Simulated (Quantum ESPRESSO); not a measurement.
# Surface bands of Sc(001)

A slab of Sc (space group P6₃/mmc) with (001) faces, 6 atomic planes thick (a = 3.309 Å in the plane). The left map weighs each state by its share in the outer layers of one face and the vacuum above them, the right one by its share in a slice in the middle. Computed with PBEsol in Quantum ESPRESSO (a plane-wave cutoff of 544 eV and 12 × 12 × 1 k-points). Zero is the Fermi level.

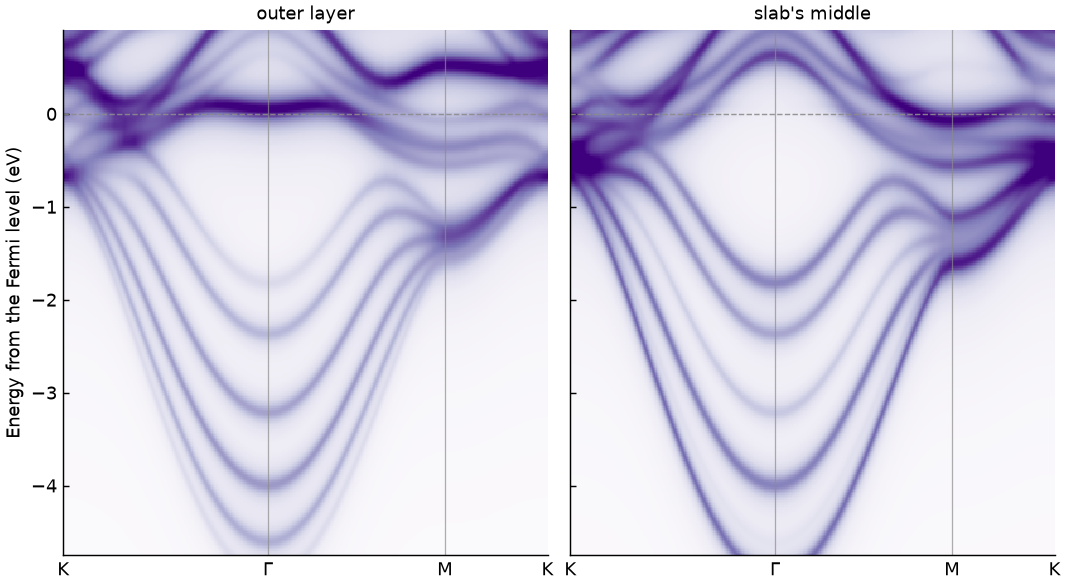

Of the levels at the labelled points, these lie mostly in the outer regions and hardly in the middle one:

```
point  energy (eV)  weight in the two outer regions (%)  weight in the middle region (%)
    K         0.52                                   95                                0
    Γ         0.05                                   91                                0
    M         0.52                                   91                                1
```

A surface state looks like this in a slab calculation. For comparison, half of all levels shown have more than 37 % of their weight in the outer regions and more than 15 % in the middle one. In a film of 6 planes other surface states can reach the middle too and so miss this list.

For this picture levels are drawn 180 meV wide (full width at half height), and joined by number between the computed points, so a crossing can look like a narrow gap; dark means much weight. Each panel has its own colour scale. Spin–orbit coupling is left out.

Wall times in the study that this comes from, which may hold more runs than are used here (Quantum ESPRESSO's pw.x, PBEsol, Sc, 6 atoms, cutoff 544.2 eV), all on 4 MPI ranks of Intel Xeon Platinum 8375C at 2.90GHz (Ice Lake), shared host:

| run | k-mesh | wall time |
| --- | --- | --- |
| SCF | 12×12×1 | 57 s |
| bands at fixed density | – | 59 s |

Each time is that of one step. Some steps read the files of earlier runs, which need not all be listed here.

[This study's Quantum ESPRESSO runs used version 7.5.]
